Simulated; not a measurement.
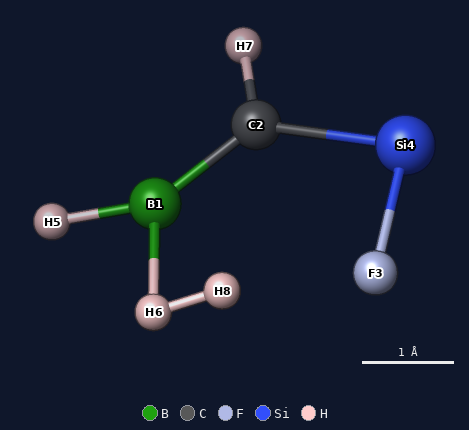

**Figure 1.** The input geometry (ball-and-stick view, seen at a tilt; atoms are numbered from 1 in the order of the input). Bond lengths as drawn: B–C 1.42 Å, B–H 1.19 to 1.44 Å, C–H 1.09 Å, C–Si 1.83 Å, F–Si 1.67 Å and H–H 0.80 Å.

**CH₄BFSi: single-point calculation**

- system: CH₄BFSi
- method: RKS PBE-D4/def2-TZVPP

The geometry comes from this level: PBE0-D4/def2-TZVP.

### Input
```yaml
crystal:
  periodic: [false, false, false]
  atoms:
    - {symbol: B, position_ang: [-0.303769, 1.010689, -0.227924]}
    - {symbol: C, position_ang: [-0.205551, -0.407086, -0.297129]}
    - {symbol: F, position_ang: [1.179888, -0.254006, 1.935075]}
    - {symbol: Si, position_ang: [0.658046, -1.464881, 0.914744]}
    - {symbol: H, position_ang: [-0.733333, 1.982448, -0.759057]}
    - {symbol: H, position_ang: [0.254294, 1.845068, 0.799421]}
    - {symbol: H, position_ang: [-0.684020, -0.903440, -1.139821]}
    - {symbol: H, position_ang: [0.496128, 1.124793, 1.062233]}
basis:
  gaussian: {orbitals: def2-TZVPP}
hamiltonian: {xc: pbe, dispersion: d4}
```

Machine: 2 threads of Arm Neoverse V2, 95 GiB of memory available, shared host.

Launch command:
```bash
dft run in.yaml --threads 2 --pin off --events-out ev --progress --plain --max-ram 4352MiB
```

### What the program printed
```
Functional definition: PBE
  name "PBE"
  cite "Perdew, Burke & Ernzerhof, Phys. Rev. Lett. 77, 3865 (1996) doi:10.1103/PhysRevLett.77.3865"
  parent pbe
  parameter kappa = 0.804
  parameter beta = 0.06672455060314922
  exchange = pbe_x(kappa = kappa, mu = beta*pi^2/3)
  correlation = pbe_c(beta = beta)
1029 factors; their error is unknown
mean field evaluation 1: about -12350.6318 eV, gradient 7.7e1 eV
mean field evaluation 2: about -12293.0622 eV, gradient 1.4e2 eV
mean field evaluation 4: about -12362.1464 eV, gradient 2.5e1 eV
mean field evaluation 8: about -12364.0935 eV, gradient 1.9e-1 eV
mean field evaluation 16: about -12364.0691 eV, gradient 5.6e-4 eV
mean field -12364.06910208 eV, -454.3711588345 hartree, gradient 1.0e-5 eV, S^2 0.000000; 0 other end points of the search recorded, 0 dependent functions left out
reference -12364.06914171 eV, -454.3711602907 hartree; 19, 19 occupied and 172, 172 virtual orbitals, 1029 factors
Total energy: -12364.22707559 eV, -454.3769642540 hartree
```

### Summary

| quantity | value |
| --- | --- |
| outcome | converged |
| total energy | −12364.2271 eV |
| mean-field energy | −12364.0691 eV |
| dispersion energy | −0.1579 eV |
| SCF solution under orbital rotations | stable |
| wall time | 2.7 s (CPU time 4.5 s) |
| peak memory | 0.19 GiB |
